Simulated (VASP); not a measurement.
## CuRh2O4: magnetic orders

Wanted: the lowest of several collinear orders of CuRh2O4. The start is a cell from a database of measured crystal structures.

Calculated with VASP 6.6.1; PBE, DFT+U (Cu d 6 eV, Rh d 2 eV), spin-polarised, from parallel moments; plane waves and PAW (Cu, Rh_pv, O), in the first sound run; inputs show where later runs differ.

**1. Set-up**

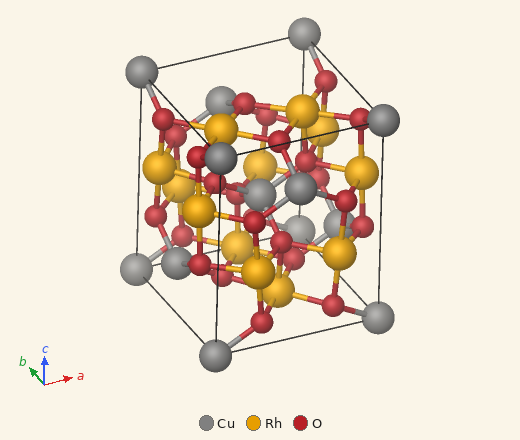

The cell as given, slightly off an axis (copper grey, rhodium orange, oxygen red). This picture shows the conventional cell, with its axes. Some periodic images of atoms are drawn too.

As a file:

```
Cu Rh O
1.0
    -3.08780    3.08780    3.95030
     3.08780   -3.08780    3.95030
     3.08780    3.08780   -3.95030
Cu Rh O
2 4 8
Direct
  0.00000 0.00000 0.00000
  0.75000 0.25000 0.50000
  0.87500 0.62500 0.25000
  0.37500 0.62500 0.25000
  0.37500 0.62500 0.75000
  0.37500 0.12500 0.75000
  0.58560 0.36630 0.21930
  0.11630 0.39700 0.28070
  0.14700 0.36630 0.78070
  0.11630 0.83560 0.71930
  0.16440 0.88370 0.28070
  0.63370 0.41440 0.78070
  0.60300 0.88370 0.71930
  0.63370 0.85300 0.21930
```

**2. Magnetic order, start order ferro**

Each run starts from other signs of the moments at the same geometry and cutoff; gentle mixing helps it keep them. Any wave vector in a name is a fraction of the reciprocal vectors of the first cell as typed.

INCAR reads:

```
SYSTEM = CuRh2O4
PREC = Normal
ENCUT = 480
EDIFF = 1E-06
NELM = 150
ISMEAR = -1
SIGMA = 0.1
LREAL = .FALSE.
ALGO = Normal
GGA = PE
NBANDS = 87
ISPIN = 2
MAGMOM = 1 1 1 1 1 1 0 0 0 0 0 0 0 0
LDAU = .TRUE.
LDAUTYPE = 2
LDAUL = 2 2 -1
LDAUU = 6 2 0
LDAUJ = 0 0 0
LDAUPRINT = 1
LASPH = .TRUE.
LMAXMIX = 4
LORBIT = 11
LWAVE = .FALSE.
LCHARG = .TRUE.
KPAR = 4
AMIX = 0.2
BMIX = 1E-04
AMIX_MAG = 0.8
BMIX_MAG = 1E-04
```

POSCAR reads:

```
CuRh2O4
1.0
   -3.0878000000      3.0878000000      3.9503000000
    3.0878000000     -3.0878000000      3.9503000000
    3.0878000000      3.0878000000     -3.9503000000
Cu Rh O
2 4 8
Direct
    0.0000000000      0.0000000000      0.0000000000
    0.7500000000      0.2500000000      0.5000000000
    0.8750000000      0.6250000000      0.2500000000
    0.3750000000      0.6250000000      0.2500000000
    0.3750000000      0.6250000000      0.7500000000
    0.3750000000      0.1250000000      0.7500000000
    0.5856000000      0.3663000000      0.2193000000
    0.1163000000      0.3970000000      0.2807000000
    0.1470000000      0.3663000000      0.7807000000
    0.1163000000      0.8356000000      0.7193000000
    0.1644000000      0.8837000000      0.2807000000
    0.6337000000      0.4144000000      0.7807000000
    0.6030000000      0.8837000000      0.7193000000
    0.6337000000      0.8530000000      0.2193000000
```

KPOINTS reads:

```
Automatic mesh
0
Gamma
6 6 6
0 0 0
```

Potentials, in the order of the species: Cu, Rh_pv and O (PBE family, release 64).

Started as:

```
> mpirun -np 4 vasp_std
```

The program printed:

```text
[banner, memory and clock lines left out]
running    4 mpi-ranks, on    1 nodes
 distrk:  each k-point on    1 cores,    4 groups
 distr:  one band on    1 cores,    1 groups

 POSCAR found type information on POSCAR CuRhO
 POSCAR found :  3 types and      14 ions
 LDA part: xc-table for (Slater+PW92), standard interpolation
 POSCAR, INCAR and KPOINTS ok, starting setup
 FFT: planning ... GRIDC
 FFT: planning ... GRID_SOFT
 FFT: planning ... GRID
 WAVECAR not read
 entering main loop
       N       E                     dE             d eps       ncg     rms          rms(c)
DAV:   1     0.187067166124E+04    0.18707E+04   -0.64442E+04 10884   0.183E+03
DAV:   2     0.173086070100E+03   -0.16976E+04   -0.15715E+04 11138   0.567E+02
DAV:   3    -0.686111518328E+02   -0.24170E+03   -0.21873E+03 10860   0.199E+02
DAV:   4    -0.852357863352E+02   -0.16625E+02   -0.15961E+02 12808   0.570E+01
DAV:   5    -0.858159952950E+02   -0.58021E+00   -0.57766E+00 12514   0.112E+01    0.511E+01
DAV:   6    -0.760939965135E+02    0.97220E+01   -0.23467E+01 14594   0.347E+01    0.347E+01
DAV:   7    -0.757246048536E+02    0.36939E+00   -0.13911E+01 15432   0.676E+01    0.276E+01
DAV:   8    -0.755014235709E+02    0.22318E+00   -0.36610E+00 15489   0.245E+01    0.196E+01
DAV:   9    -0.771608359752E+02   -0.16594E+01   -0.51646E+00 13368   0.542E+01    0.133E+01
DAV:  10    -0.759896650929E+02    0.11712E+01   -0.41541E+00 14330   0.545E+01    0.277E+00
DAV:  11    -0.760490318513E+02   -0.59367E-01   -0.57876E-01 14931   0.546E+00    0.154E+00
DAV:  12    -0.760866882578E+02   -0.37656E-01   -0.37463E-02 16593   0.326E+00    0.973E-01
DAV:  13    -0.761275844471E+02   -0.40896E-01   -0.17686E-02 15052   0.175E+00    0.108E+00
DAV:  14    -0.761393492570E+02   -0.11765E-01   -0.29711E-02 15697   0.600E+00    0.768E-01
DAV:  15    -0.761349678855E+02    0.43814E-02   -0.30435E-02 16521   0.314E+00    0.239E-01
DAV:  16    -0.761357656462E+02   -0.79776E-03   -0.92072E-03 15749   0.663E-01    0.154E-01
DAV:  17    -0.761356276447E+02    0.13800E-03   -0.62388E-04 16761   0.689E-01    0.925E-02
DAV:  18    -0.761357094189E+02   -0.81774E-04   -0.34205E-04 15178   0.120E-01    0.298E-02
DAV:  19    -0.761357910329E+02   -0.81614E-04   -0.10554E-04 15416   0.368E-01    0.224E-02
DAV:  20    -0.761358049345E+02   -0.13902E-04   -0.93083E-05 15512   0.200E-01    0.851E-03
DAV:  21    -0.761358099670E+02   -0.50325E-05   -0.26983E-05 10453   0.217E-02    0.613E-03
DAV:  22    -0.761358101887E+02   -0.22169E-06   -0.25030E-07  6592   0.183E-02
   1 F= -.76135810E+02 E0= -.76104276E+02  d E =-.630677E-01  mag=     1.9274
```

Wall time 3.3 min (4 MPI ranks of Intel Xeon Platinum 8488C (Sapphire Rapids), shared host); peak memory 2.1 GiB; 13 min of CPU time.

Lines that name or quote the potential files are left out of all logs, and their timing lines are given in words.

From OUTCAR (step 2):

```text
ion  position               nearest neighbor table
   1  0.000  0.000  0.000-   8 1.96  13 1.96  11 1.96  10 1.96
   2  0.750  0.250  0.500-   9 1.96  14 1.96  12 1.96   7 1.96
   3  0.875  0.625  0.250-   7 2.05  11 2.05  10 2.05  12 2.05   8 2.05  14 2.05   4 2.94   6 2.94
                             4 2.94   6 2.94   5 3.09   5 3.09
   4  0.375  0.625  0.250-   8 2.05  14 2.05  13 2.05   9 2.05   7 2.05  11 2.05   3 2.94   5 2.94
                             5 2.94   3 2.94   6 3.09   6 3.09
   5  0.375  0.625  0.750-   9 2.05  13 2.05   8 2.05  14 2.05  10 2.05  12 2.05   4 2.94   6 2.94
                             4 2.94   6 2.94   3 3.09   3 3.09
   6  0.375  0.125  0.750-  10 2.05  12 2.05  11 2.05   7 2.05   9 2.05  13 2.05   3 2.94   5 2.94
                             5 2.94   3 2.94   4 3.09   4 3.09
   7  0.586  0.366  0.219-   2 1.96   3 2.05   4 2.05   6 2.05
   8  0.116  0.397  0.281-   1 1.96   4 2.05   5 2.05   3 2.05
   9  0.147  0.366  0.781-   2 1.96   5 2.05   4 2.05   6 2.05
  10  0.116  0.836  0.719-   1 1.96   6 2.05   5 2.05   3 2.05
  11  0.164  0.884  0.281-   1 1.96   3 2.05   4 2.05   6 2.05
  12  0.634  0.414  0.781-   2 1.96   6 2.05   5 2.05   3 2.05
  13  0.603  0.884  0.719-   1 1.96   5 2.05   4 2.05   6 2.05
  14  0.634  0.853  0.219-   2 1.96   4 2.05   5 2.05   3 2.05

  LATTYP: Found a body centered tetragonal cell.
 ALAT       =     6.1756000000
 C/A-ratio  =     1.2793250858

 Subroutine GETGRP returns: Found 16 space group operations
 (whereof  8 operations were pure point group operations)

The static configuration has the point symmetry D_2d.
 The point group associated with its full space group is D_4h.

 Found     30 irreducible k-points:

   k-points           NKPTS =     30   k-points in BZ     NKDIM =     30   number of bands    NBANDS=     87

   dimension x,y,z NGX =    32 NGY =   32 NGZ =   32
   dimension x,y,z NGXF=    64 NGYF=   64 NGZF=   64

   ENCUT  =  480.0 eV  35.28 Ry    5.94 a.u.  10.52 10.52 10.52*2*pi/ulx,y,z

   NELECT =     130.0000    total number of electrons

 k-points in reciprocal lattice and weights: Automatic mesh
   0.00000000  0.00000000  0.00000000       0.005
   0.16666667  0.00000000 -0.00000000       0.037
   0.33333333  0.00000000  0.00000000       0.037
   0.50000000 -0.00000000  0.00000000       0.019
   0.16666667  0.16666667 -0.00000000       0.037
   0.33333333  0.16666667 -0.00000000       0.074
   0.50000000  0.16666667  0.00000000       0.074
  -0.33333333  0.16666667  0.00000000       0.074
  -0.16666667  0.16666667  0.00000000       0.019
[...]
-0.33333333 -0.33333333  0.33333333       0.009
   0.50000000  0.50000000  0.50000000       0.005

atom =   1  type =  1  l = 2

 onsite density matrix

spin component  1

  0.9747 -0.0000  0.0000  0.0000  0.0000
 -0.0000  0.9801  0.0000  0.0000 -0.0000
  0.0000  0.0000  0.9729  0.0000 -0.0000
  0.0000  0.0000  0.0000  0.9801  0.0000
  0.0000 -0.0000 -0.0000  0.0000  0.9997

spin component  2

  0.9737 -0.0000 -0.0000  0.0000 -0.0000
 -0.0000  0.9778  0.0000 -0.0000 -0.0000
 -0.0000  0.0000  0.9706  0.0000 -0.0000
  0.0000 -0.0000  0.0000  0.9778  0.0000
 -0.0000 -0.0000 -0.0000  0.0000  0.4049

 occupancies and eigenvectors

  o =  0.4049  v =  0.0000  0.0000  0.0000  0.0000  0.0000  0.0000  0.0000 -0.0000 -0.0000 -1.0000      0.0000  0.0000  0.0000  0.0000  0.0000  0.0000  0.0000  0.0000  0.0000  0.0000
  o =  0.9706  v =  0.0000  0.0000  0.0000  0.0000  0.0000  0.0000  0.0000  1.0000  0.0000 -0.0000      0.0000  0.0000  0.0000  0.0000  0.0000  0.0000  0.0000  0.0000  0.0000  0.0000
  o =  0.9729  v =  0.0000 -0.0000  1.0000  0.0000 -0.0000  0.0000  0.0000  0.0000  0.0000  0.0000      0.0000  0.0000  0.0000  0.0000  0.0000  0.0000  0.0000  0.0000  0.0000  0.0000
  o =  0.9737  v =  0.0000  0.0000  0.0000  0.0000  0.0000  1.0000  0.0000  0.0000  0.0000  0.0000      0.0000  0.0000  0.0000  0.0000  0.0000  0.0000  0.0000  0.0000  0.0000  0.0000
  o =  0.9747  v =  1.0000  0.0000  0.0000  0.0000  0.0000  0.0000  0.0000  0.0000  0.0000  0.0000      0.0000  0.0000  0.0000  0.0000  0.0000  0.0000  0.0000  0.0000  0.0000  0.0000
  o =  0.9778  v =  0.0000  0.0000  0.0000  0.0000  0.0000  0.0000 -0.2023  0.0000 -0.9793  0.0000      0.0000  0.0000  0.0000  0.0000  0.0000  0.0000  0.0000  0.0000  0.0000  0.0000
  o =  0.9778  v =  0.0000  0.0000  0.0000  0.0000  0.0000  0.0000  0.9793 -0.0000 -0.2023  0.0000      0.0000  0.0000  0.0000  0.0000  0.0000  0.0000  0.0000  0.0000  0.0000  0.0000
  o =  0.9801  v =  0.0000 -0.3024  0.0000 -0.9532  0.0000  0.0000  0.0000  0.0000  0.0000  0.0000      0.0000  0.0000  0.0000  0.0000  0.0000  0.0000  0.0000  0.0000  0.0000  0.0000
  o =  0.9801  v =  0.0000  0.9532  0.0000 -0.3024  0.0000  0.0000  0.0000  0.0000  0.0000  0.0000      0.0000  0.0000  0.0000  0.0000  0.0000  0.0000  0.0000  0.0000  0.0000  0.0000
  o =  0.9997  v =  0.0000 -0.0000  0.0000  0.0000  1.0000  0.0000  0.0000  0.0000  0.0000  0.0000      0.0000  0.0000  0.0000  0.0000  0.0000  0.0000  0.0000  0.0000  0.0000  0.0000

atom =   2  type =  1  l = 2

 onsite density matrix

spin component  1

  0.9747  0.0000  0.0000  0.0000 -0.0000
  0.0000  0.9801 -0.0000  0.0000 -0.0000
  0.0000 -0.0000  0.9729 -0.0000 -0.0000
  0.0000  0.0000 -0.0000  0.9801  0.0000
 -0.0000 -0.0000 -0.0000  0.0000  0.9997

spin component  2

  0.9737  0.0000 -0.0000  0.0000  0.0000
  0.0000  0.9778  0.0000 -0.0000 -0.0000
 -0.0000  0.0000  0.9706  0.0000 -0.0000
  0.0000 -0.0000  0.0000  0.9778  0.0000
  0.0000 -0.0000 -0.0000  0.0000  0.4049

 occupancies and eigenvectors

  o =  0.4049  v =  0.0000  0.0000  0.0000  0.0000  0.0000  0.0000 -0.0000 -0.0000 -0.0000 -1.0000      0.0000  0.0000  0.0000  0.0000  0.0000  0.0000  0.0000  0.0000  0.0000  0.0000
  o =  0.9706  v =  0.0000  0.0000  0.0000  0.0000  0.0000  0.0000 -0.0000  1.0000 -0.0000 -0.0000      0.0000  0.0000  0.0000  0.0000  0.0000  0.0000  0.0000  0.0000  0.0000  0.0000
  o =  0.9729  v =  0.0000 -0.0000 -1.0000  0.0000 -0.0000  0.0000  0.0000  0.0000  0.0000  0.0000      0.0000  0.0000  0.0000  0.0000  0.0000  0.0000  0.0000  0.0000  0.0000  0.0000
  o =  0.9737  v =  0.0000  0.0000  0.0000  0.0000  0.0000  1.0000  0.0000  0.0000  0.0000  0.0000      0.0000  0.0000  0.0000  0.0000  0.0000  0.0000  0.0000  0.0000  0.0000  0.0000
  o =  0.9747  v =  1.0000  0.0000  0.0000  0.0000  0.0000  0.0000  0.0000  0.0000  0.0000  0.0000      0.0000  0.0000  0.0000  0.0000  0.0000  0.0000  0.0000  0.0000  0.0000  0.0000
  o =  0.9778  v =  0.0000  0.0000  0.0000  0.0000  0.0000  0.0000 -0.8461 -0.0000 -0.5330  0.0000      0.0000  0.0000  0.0000  0.0000  0.0000  0.0000  0.0000  0.0000  0.0000  0.0000
[...]
o =  0.8933  v =  0.0000  0.0000  0.0000  0.0000  0.0000  0.0000 -0.0000  0.0772 -0.9822 -0.1715      0.0000  0.0000  0.0000  0.0000  0.0000  0.0000  0.0000  0.0000  0.0000  0.0000
  o =  0.9074  v =  0.0000  0.0000  0.0000  0.0000  0.0000 -0.1214 -0.9926 -0.0000  0.0000  0.0000      0.0000  0.0000  0.0000  0.0000  0.0000  0.0000  0.0000  0.0000  0.0000  0.0000
  o =  0.9133  v =  0.0000  0.0000  0.0000  0.0000  0.0000  0.0000 -0.0000 -0.0327  0.1694 -0.9850      0.0000  0.0000  0.0000  0.0000  0.0000  0.0000  0.0000  0.0000  0.0000  0.0000
  o =  0.9226  v =  0.0000 -0.0000 -0.0655  0.3277 -0.9425  0.0000  0.0000  0.0000  0.0000  0.0000      0.0000  0.0000  0.0000  0.0000  0.0000  0.0000  0.0000  0.0000  0.0000  0.0000
  o =  0.9268  v =  0.0000  0.0000 -0.1019  0.9374  0.3330  0.0000  0.0000  0.0000  0.0000  0.0000      0.0000  0.0000  0.0000  0.0000  0.0000  0.0000  0.0000  0.0000  0.0000  0.0000
  o =  0.9284  v = -0.0894 -0.9960 -0.0000 -0.0000  0.0000  0.0000  0.0000  0.0000  0.0000  0.0000      0.0000  0.0000  0.0000  0.0000  0.0000  0.0000  0.0000  0.0000  0.0000  0.0000

 average (electrostatic) potential at core
       1 -64.1686       2 -64.1686       3 -75.8621       4 -75.8620       5 -75.8620
       6 -75.8621       7 -69.3968       8 -69.3968       9 -69.3968      10 -69.3968
      11 -69.3968      12 -69.3968      13 -69.3968      14 -69.3968

 E-fermi :   6.5197

 spin component 1
 k-point     1 :       0.0000    0.0000    0.0000
  band No.  band energies     occupation
    ...
     62       5.2029      1.00000
     63       5.6473      0.99984
     64       5.8859      0.99824
     65       5.8859      0.99824
     66       6.2272      0.94907
     67       8.9867      0.00000
     68       8.9867      0.00000
     69       9.2175      0.00000
     70       9.3372      0.00000
     71       9.4023      0.00000
    ...

 k-point     2 :       0.1667    0.0000   -0.0000
  band No.  band energies     occupation
    ...
     62       5.3004      0.99999
     63       5.6473      0.99984
     64       5.8457      0.99882
     65       5.8895      0.99817
     66       6.1940      0.96289
     67       8.8979      0.00000
     68       8.9496      0.00000
     69       9.1587      0.00000
     70       9.2672      0.00000
     71       9.3210      0.00000
    ...

 k-point     3 :       0.3333    0.0000    0.0000
  band No.  band energies     occupation
    ...
     62       5.4952      0.99996
     63       5.6045      0.99989
     64       5.7963      0.99928
     65       5.8652      0.99856
     66       6.1185      0.98222
     67       8.7306      0.00000
     68       8.8755      0.00000
     69       9.0268      0.00000
     70       9.0727      0.00000
     71       9.1794      0.00000
    ...

 k-point     4 :       0.5000   -0.0000    0.0000
  band No.  band energies     occupation
    ...
     62       5.5343      0.99995
     63       5.5641      0.99993
     64       5.7948      0.99929
     65       5.8112      0.99916
     66       6.0782      0.98804
     67       8.6589      0.00000
     68       8.8491      0.00000
     69       8.9520      0.00000
     70       8.9706      0.00000
     71       9.0292      0.00000
    ...

 k-point     5 :       0.1667    0.1667   -0.0000
  band No.  band energies     occupation
    ...
     62       5.4471      0.99998
     63       5.6130      0.99988
     64       5.8483      0.99879
     65       5.8704      0.99849
     66       6.1266      0.98074
     67       8.7342      0.00000
     68       8.9312      0.00000
     69       9.0733      0.00000
     70       9.1848      0.00000
     71       9.2215      0.00000
    ...

 k-point     6 :       0.3333    0.1667   -0.0000
  band No.  band energies     occupation
    ...
     62       5.6190      0.99988
     63       5.6840      0.99977
     64       5.8602      0.99863
     65       5.8846      0.99826
     66       6.0813      0.98768
     67       8.5647      0.00000
     68       8.8556      0.00000
     69       8.9309      0.00000
     70       9.0250      0.00000
     71       9.0436      0.00000
    ...

  Total        3.9111531      3.9111531      4.3575333      0.0000000     -0.0000000      0.0000000
  in kB       41.5936472     41.5936472     46.3407331      0.0000000     -0.0000000      0.0000000
  external PRESSURE =      43.1760092 kB  Pullay stress =       0.0000000 kB

  energy-cutoff  :      480.00
  volume of cell :      150.66
      direct lattice vectors                 reciprocal lattice vectors
    -3.087800000  3.087800000  3.950300000     0.000000000  0.161927586  0.126572665
     3.087800000 -3.087800000  3.950300000     0.161927586  0.000000000  0.126572665
     3.087800000  3.087800000 -3.950300000     0.161927586  0.161927586  0.000000000

 POSITION                                       TOTAL-FORCE (eV/Angst)
 -----------------------------------------------------------------------------------
      0.00000      0.00000      0.00000        -0.000000     -0.000000      0.000000
     -0.00000      3.08780      1.97515         0.000000     -0.000000      0.000000
      0.00000      1.54390      4.93788         0.000000     -0.000000      0.000000
      1.54390      0.00000      2.96272         0.000000     -0.000000      0.000000
      3.08780      1.54390      0.98758         0.000000     -0.000000      0.000000
      1.54390      3.08780     -0.98757        -0.000000     -0.000000      0.000000
      0.00000      1.35431      2.89399        -0.000000     -0.339744      0.157403
      1.73349      0.00000      0.91884         0.339744     -0.000000      0.157403
      3.08780      1.73349     -1.05631         0.000000      0.339744      0.157403
      4.44211     -0.00000      0.91884        -0.339744     -0.000000      0.157403
      3.08780     -1.35431      3.03146         0.000000      0.339744     -0.157403
      1.73349      3.08780      1.05631         0.339744     -0.000000     -0.157403
      3.08780      1.35431      3.03146         0.000000     -0.339744     -0.157403
      1.35431     -0.00000      5.00661        -0.339744     -0.000000     -0.157403
 -----------------------------------------------------------------------------------
    total drift:                                0.000000     -0.000000      0.000000

  FREE ENERGIE OF THE ION-ELECTRON SYSTEM (eV)
  ---------------------------------------------------
  free  energy   TOTEN  =       -76.1358101887 eV

  energy  without entropy=      -76.0727425246  energy(sigma->0) =      -76.10427636

 total charge
# of ion       s       p       d       tot
------------------------------------------
    1        0.338   0.366   9.191   9.895
    2        0.338   0.366   9.191   9.895
    3        0.328   6.310   7.063  13.701
    4        0.328   6.310   7.063  13.701
    5        0.328   6.310   7.063  13.701
    6        0.328   6.310   7.063  13.701
    7        1.560   3.423   0.000   4.984
    8        1.560   3.423   0.000   4.984
    9        1.560   3.423   0.000   4.984
   10        1.560   3.423   0.000   4.984
   11        1.560   3.423   0.000   4.984
   12        1.560   3.423   0.000   4.984
   13        1.560   3.423   0.000   4.984
   14        1.560   3.423   0.000   4.984
--------------------------------------------------
tot         14.471  53.357  46.636 114.463

 magnetization (x)
# of ion       s       p       d       tot
------------------------------------------
    1       -0.000   0.009   0.603   0.611
    2       -0.000   0.009   0.603   0.611
    3        0.002   0.002   0.066   0.070
    4        0.002   0.002   0.066   0.070
    5        0.002   0.002   0.066   0.070
    6        0.002   0.002   0.066   0.070
    7        0.003   0.046   0.000   0.049
    8        0.003   0.046   0.000   0.049
    9        0.003   0.046   0.000   0.049
   10        0.003   0.046   0.000   0.049
   11        0.003   0.046   0.000   0.049
   12        0.003   0.046   0.000   0.049
   13        0.003   0.046   0.000   0.049
   14        0.003   0.046   0.000   0.049
--------------------------------------------------
tot          0.029   0.398   1.468   1.894

[... 6 further parts left out ...]
```

The magnetic state follows from one typed start and may not be the lowest.

Numbers from this step:

```
electronic cycles                                 : 22
electrons                                         : 130
free energy (TOTEN)                               : -76.1358 eV
energy at zero smearing                           : -76.1043 eV
Fermi energy                                      : 6.520 eV
moment of the cell, from the last line of the log : 1.93 μB
metallic                                          : yes
```

Spin moment in the PAW sphere by atom:

```csv
atom,spin moment in the PAW sphere (μB)
Cu1,0.611
Cu2,0.611
Rh3,0.070
Rh4,0.070
Rh5,0.070
Rh6,0.070
O7,0.049
O8,0.049
O9,0.049
O10,0.049
O11,0.049
O12,0.049
O13,0.049
O14,0.049
```

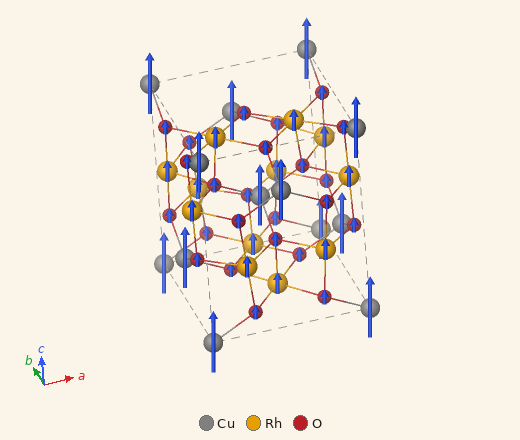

Spin moment in the PAW sphere as arrows, the longest 0.611 μB. Up and down stand for the sign. Arrows give size and sign along the axis of quantisation, drawn up and down the page. Each arrow also spans its atom, so small moments look longer than they are. Some periodic images of atoms are drawn too.

[end of part 1 of 3]

[Lines on the potential files, build, host, timing and source positions are cut from VASP's logs without a mark.]

[Logs are printed without paths, hosts, clocks, repeated set-up lines and the standing remarks that a program may print on its own settings, such as how far it seeks lower states.]

[Hosts, paths, dates, database ids (printed as entryN), source tags and the programs' standing remarks are cut or masked in the printed files.]

[Runs that stopped without an error message from VASP are left out.]

[In band tables of VASP the shares of atoms and orbitals are scaled to a sum of 1 inside the atoms' spheres.]
